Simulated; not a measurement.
# NiSb: electron bands

NiSb, hexagonal, space group P6₃/mmc (No. 194), with a = 3.928 Å and c = 5.120 Å. These bands were calculated with the PBEsol functional and spin–orbit coupling (a plane-wave cutoff of 420 eV and 12 × 12 × 8 k-points). Dots are the computed points. Zero is the Fermi level.

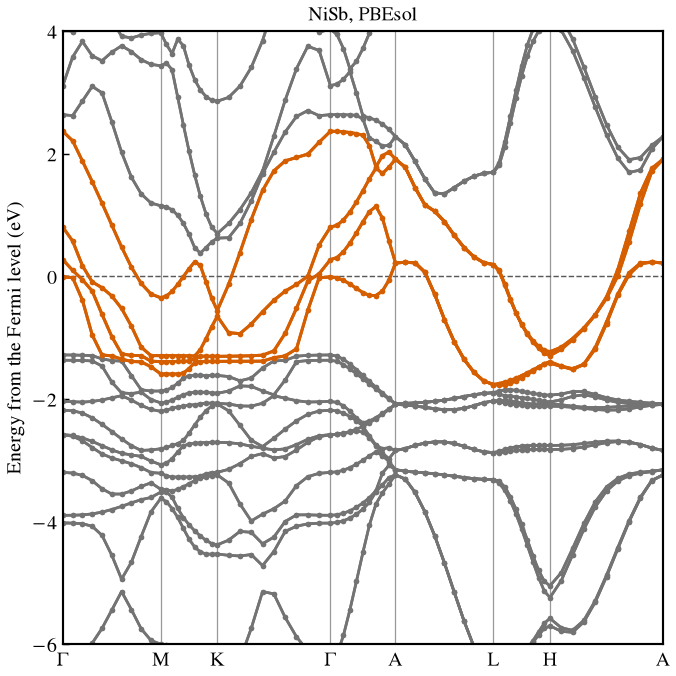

Four bands cross the Fermi level on these lines, each for both spins, so there is no gap. The lowest of them runs from −1.77 eV between L and H (about 10 % of the way from L) to 0.23 eV between A and H (about 10 % of the way from A). Another, higher up, runs from −1.76 eV at L to 1.14 eV between A and Γ (about 30 % of the way from A).

Measured cost: 4 min on 4 threads of Arm Neoverse V2, shared host (SCF, bands and DOS, PBEsol, spin-orbit, NiSb, 4 atoms, k-mesh 12×12×8, cutoff 420 eV, dense mesh 18×18×12).
